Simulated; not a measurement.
# AlBH₂ (singlet): correlated methods under varied settings at distance B1–H3 = 1.700 Å

What do other methods and options give for AlBH₂ (singlet) at this geometry, and how long do they take?

The runs use an electronic-structure code, Gaussian basis; the settings change from run to run.

12 further runs of the same task are left out: 7 that didn't finish, 5 set aside as unsound or not needed.

## Step 1: What is computed

The geometry derives from a PBE0/def2-TZVP stationary point (not a proven minimum). One bond is set to the value named and the two fragments are kept rigid.

4 atoms, charge 0, spin multiplicity 1.

Atoms are counted from 1 here; the program's logs count them from 0.

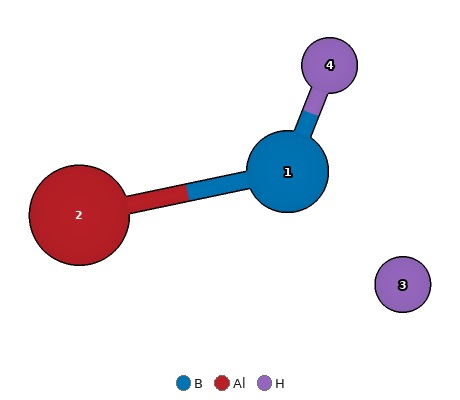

The geometry (boron blue, aluminium red, hydrogen purple); atoms are numbered from 1 in the order of the file.

## Step 2: HF/6-31++G**

Contents of in.yaml:

```yaml
crystal:
  periodic: [false, false, false]
  atoms:
    - {symbol: B, position_ang: [0.000000, -0.010424, 1.477871]}
    - {symbol: Al, position_ang: [0.000000, -0.010424, -0.762580]}
    - {symbol: H, position_ang: [0.000000, 1.406238, 2.417589]}
    - {symbol: H, position_ang: [0.000000, -1.015404, 2.144507]}
basis:
  gaussian: {orbitals: "6-31++G**", point_charges: [{charge: -0.50, position_ang: [4.465, -0.427, 0.875]}]}
magnetization: {spin_polarized: false}
hamiltonian: {xc: hf}
output: {forces: true, orbitals: {seedname: orbitals}}
```

Run with:

```sh
$ dft run in.yaml --threads 1 --pin off --events-out ev --progress --plain --max-ram 2393MiB
```

The program printed:

```text
Functional definition: HF
  name "HF"
  cite "Fock, Z. Phys. 61, 126 (1930) doi:10.1007/BF01340294"
  parent pbe
  exchange = exact_x
  correlation = 0
461 factors; integrals over basis functions are off by at most 1.1e-3 eV
mean field evaluation 1: about -7281.2238 eV, gradient 1.2e1 eV
mean field evaluation 2: about -7281.2255 eV, gradient 1.2e1 eV
mean field evaluation 4: about -7282.3146 eV, gradient 1.4e0 eV
mean field evaluation 8: about -7282.3348 eV, gradient 2.3e-3 eV
mean field -7282.33480627 eV, -267.6208679866 hartree, gradient 1.3e-5 eV, S^2 0.000000; 0 other end points of the search recorded, 0 dependent functions left out
the calculation of the forces begins
reference -7282.33480627 eV, -267.6208679866 hartree; 10, 10 occupied and 44, 44 virtual orbitals, 461 factors
Total energy: -7282.33480627 eV, -267.6208679866 hartree
Atom 0 at     0.000000    -0.010424     1.477871 Å, force     0.146743     2.657593     1.996792 eV/Å
Atom 1 at     0.000000    -0.010424    -0.762580 Å, force     0.044205     0.152281     0.023416 eV/Å
Atom 2 at     0.000000     1.406238     2.417589 Å, force    -0.061783    -3.249061    -2.110899 eV/Å
Atom 3 at     0.000000    -1.015404     2.144507 Å, force    -0.043433     0.441015     0.120785 eV/Å
Dipole moment:     0.139006    -0.216710    -0.055271 e Å
```

It took 0.39 s on 1 thread of Arm Neoverse V1, shared host.

## Step 3: CCSDT on UHF/cc-pVDZ

Contents of in.yaml:

```yaml
crystal:
  periodic: [false, false, false]
  atoms:
    - {symbol: B, position_ang: [0.000000, -0.010424, 1.477871]}
    - {symbol: Al, position_ang: [0.000000, -0.010424, -0.762580]}
    - {symbol: H, position_ang: [0.000000, 1.406238, 2.417589]}
    - {symbol: H, position_ang: [0.000000, -1.015404, 2.144507]}
basis:
  gaussian: {orbitals: cc-pVDZ}
magnetization: {spin_polarized: true, initial_magnetization: 0}
correlation: {method: ccsdt, electrons: valence}
scf: {lower_state_search: full}
```

The command is unchanged.

The program printed (excerpt; [...] marks lines left out):

```text
Functional definition: HF
  name "HF"
  cite "Fock, Z. Phys. 61, 126 (1930) doi:10.1007/BF01340294"
  parent pbe
[...]
774 factors; integrals over basis functions are off by at most 2.0e-7 eV
[...]
mean field -7282.74191494 eV, -267.6358289543 hartree, gradient 2.0e-6 eV, S^2 0.604397; 18 other end points of the search recorded, 0 dependent functions left out
determinant -7282.74191494 eV, -267.6358289543 hartree, with singles and doubles -7287.08279790 eV, -267.7953534605 hartree
determinant -7281.90834269 eV, -267.6051957392 hartree, with singles and doubles -7286.21761319 eV, -267.7635585091 hartree
determinant -7280.92767174 eV, -267.5691567463 hartree, with singles and doubles -7285.11529661 eV, -267.7230491218 hartree
determinant -7282.60947817 eV, -267.6309619929 hartree, with singles and doubles -7287.15674697 eV, -267.7980710389 hartree
determinant -7282.59000930 eV, -267.6302465251 hartree, with singles and doubles -7287.16538295 eV, -267.7983884052 hartree
6 core orbitals not correlated: weight in the atoms' cores, before any rotation towards them, 1.000 or more for the frozen orbitals, at most 0.000 for the correlated occupied ones
reference -7282.74191494 eV, -267.6358289543 hartree; 4, 4 occupied and 32, 32 virtual orbitals, 774 factors
second order -3.17754403 eV of doubles, -0.00000000 eV of singles
cycle   1  -3.85121515 eV  change   -6.7e-1 eV  update   9.1e-2
[...]
cycle  27  -4.57136220 eV  change    5.2e-7 eV  update   2.5e-7
Total energy: -7287.31327714 eV, -267.8038234166 hartree
```

Run time: 17 s. Hardware: 1 thread of Arm Neoverse V1, shared host.

From the report: ⟨S²⟩ of the determinant 0.604 (pure singlet: 0.00); correlation -4.5714 eV; T1 0.133; largest double amplitude 0.12. The determinant is far from a pure spin state, so its energy mixes those of several spin states (harmless only where they are near-degenerate, as at dissociation).

## Step 4: CCSDT(Q) on UHF/cc-pVDZ

Changes to in.yaml since step 3:

```diff
@@ -10,3 +10,4 @@
 magnetization: {spin_polarized: true, initial_magnetization: 0}
-correlation: {method: ccsdt, electrons: valence}
-scf: {lower_state_search: full}
+hamiltonian: {pseudopotentials: {relativity: scalar}}
+correlation: {method: ccsdt_q, electrons: outside_noble_gas}
+accuracy: high
```

Same command.

The program printed (excerpt; [...] marks lines left out):

```text
Functional definition: HF
  name "HF"
  cite "Fock, Z. Phys. 61, 126 (1930) doi:10.1007/BF01340294"
  parent pbe
[...]
891 factors; integrals over basis functions are off by at most 3.3e-9 eV
[...]
mean field -7293.66355429 eV, -268.0371917975 hartree, gradient 1.3e-8 eV, S^2 0.601381; 15 other end points of the search recorded, 0 dependent functions left out
determinant -7293.66355429 eV, -268.0371917975 hartree, with singles and doubles -7298.00706477 eV, -268.1968128635 hartree
determinant -7292.82831774 eV, -268.0064974203 hartree, with singles and doubles -7297.13890674 eV, -268.1649086442 hartree
determinant -7291.84639983 eV, -267.9704126028 hartree, with singles and doubles -7296.03310999 eV, -268.1242713633 hartree
determinant -7293.51372090 eV, -268.0316855218 hartree, with singles and doubles -7298.08917081 eV, -268.1998302049 hartree
6 core orbitals not correlated: weight in the atoms' cores, before any rotation towards them, 1.000 or more for the frozen orbitals, at most 0.000 for the correlated occupied ones
reference -7293.66355429 eV, -268.0371917975 hartree; 4, 4 occupied and 32, 32 virtual orbitals, 891 factors
second order -3.18005535 eV of doubles, -0.00000000 eV of singles
cycle   1  -3.85414756 eV  change   -6.7e-1 eV  update   9.1e-2
[...]
cycle  43  -4.57352641 eV  change   6.1e-11 eV  update  7.4e-10
perturbative correction -0.00752718 eV, -0.0002766188 hartree
Total energy: -7298.24460788 eV, -268.2055424118 hartree
Relativity: scalar
```

Wall time 33 s (1 thread of Arm Neoverse V1, shared host); peak memory 0.35 GiB.

From the report: ⟨S²⟩ of the determinant 0.601 (pure singlet: 0.00); correlation -4.5811 eV; T1 0.132; largest double amplitude 0.12. The determinant is far from a pure spin state, so its energy mixes those of several spin states (harmless only where they are near-degenerate, as at dissociation).

## Step 5: CCSDT(Q)/B on UHF/cc-pVDZ

Changes to in.yaml since step 4:

```diff
@@ -10,4 +10,3 @@
 magnetization: {spin_polarized: true, initial_magnetization: 0}
-hamiltonian: {pseudopotentials: {relativity: scalar}}
-correlation: {method: ccsdt_q, electrons: outside_noble_gas}
-accuracy: high
+correlation: {method: ccsdt_q_b, electrons: outside_noble_gas}
+output: {forces: true}
```

Launched as before.

The program printed (excerpt; [...] marks lines left out):

```text
Functional definition: HF
  name "HF"
  cite "Fock, Z. Phys. 61, 126 (1930) doi:10.1007/BF01340294"
  parent pbe
[...]
774 factors; integrals over basis functions are off by at most 2.0e-7 eV
[...]
mean field -7282.74191494 eV, -267.6358289543 hartree, gradient 2.0e-6 eV, S^2 0.604397; 15 other end points of the search recorded, 0 dependent functions left out
determinant -7282.74191494 eV, -267.6358289543 hartree, with singles and doubles -7287.08279790 eV, -267.7953534605 hartree
determinant -7281.90834269 eV, -267.6051957392 hartree, with singles and doubles -7286.21761319 eV, -267.7635585091 hartree
determinant -7280.92767174 eV, -267.5691567463 hartree, with singles and doubles -7285.11529661 eV, -267.7230491218 hartree
determinant -7282.59000930 eV, -267.6302465251 hartree, with singles and doubles -7287.16538295 eV, -267.7983884052 hartree
6 core orbitals not correlated: weight in the atoms' cores, before any rotation towards them, 1.000 or more for the frozen orbitals, at most 0.000 for the correlated occupied ones
reference -7282.74191494 eV, -267.6358289543 hartree; 4, 4 occupied and 32, 32 virtual orbitals, 774 factors
second order -3.17754403 eV of doubles, -0.00000000 eV of singles
cycle   1  -3.85121515 eV  change   -6.7e-1 eV  update   9.1e-2
[...]
cycle  27  -4.57136220 eV  change    5.2e-7 eV  update   2.5e-7
perturbative correction -0.00702326 eV, -0.0002581002 hartree
[...]
Total energy: -7287.32030041 eV, -267.8040815168 hartree
Atom 0 at     0.000000    -0.010424     1.477871 Å, force     0.000000     2.869232     1.539210 eV/Å
Atom 1 at     0.000000    -0.010424    -0.762580 Å, force    -0.000000     0.131907    -0.131476 eV/Å
Atom 2 at     0.000000     1.406238     2.417589 Å, force    -0.000000    -2.903745    -1.859855 eV/Å
Atom 3 at     0.000000    -1.015404     2.144507 Å, force     0.000000    -0.097394     0.452121 eV/Å
Dipole moment:     0.000000    -0.139035    -0.118976 e Å
```

It took 2 min on 1 thread of Arm Neoverse V1, shared host; peak memory 1.1 GiB.

From the report: ⟨S²⟩ of the determinant 0.604 (pure singlet: 0.00); correlation -4.5784 eV; T1 0.133; largest double amplitude 0.12. The determinant is far from a pure spin state, so its energy mixes those of several spin states (harmless only where they are near-degenerate, as at dissociation).

## Step 6: All runs side by side

Where basis and cores are those of an earlier RCCSDT(Q)/cc-pVDZ run (-7287.3217 eV), and the state is the same kind, the miss against it is given.

```
                                   level         correlated  functions  energy (eV)  from RCCSDT(Q) (meV)    time
    HF/6-31++G** (beside a point charge)                            54   -7282.3348                        0.39 s
                    CCSDT on UHF/cc-pVDZ            valence         42   -7287.3133                   8.4    17 s
CCSDT(Q) on UHF/cc-pVDZ (relativity set)  outside noble gas         42   -7298.2446                          33 s
               CCSDT(Q)/B on UHF/cc-pVDZ  outside noble gas         42   -7287.3203                   1.4   2 min
```

## Step 7: Outcome

| quantity | value |
| --- | --- |
| runs | 4 |
| quickest | HF/6-31++G** (beside a point charge), 0.39 s |
| slowest | CCSDT(Q)/B on UHF/cc-pVDZ, 2 min |

Total energies in different bases, with other cores or another treatment of relativity can't be set against each other. CCSDT(Q)/B on UHF/cc-pVDZ took 313 times as long as HF/6-31++G** (beside a point charge); the jobs differ in more than the method. Among the correlated runs with a miss given, it spans +1 to +8 meV.
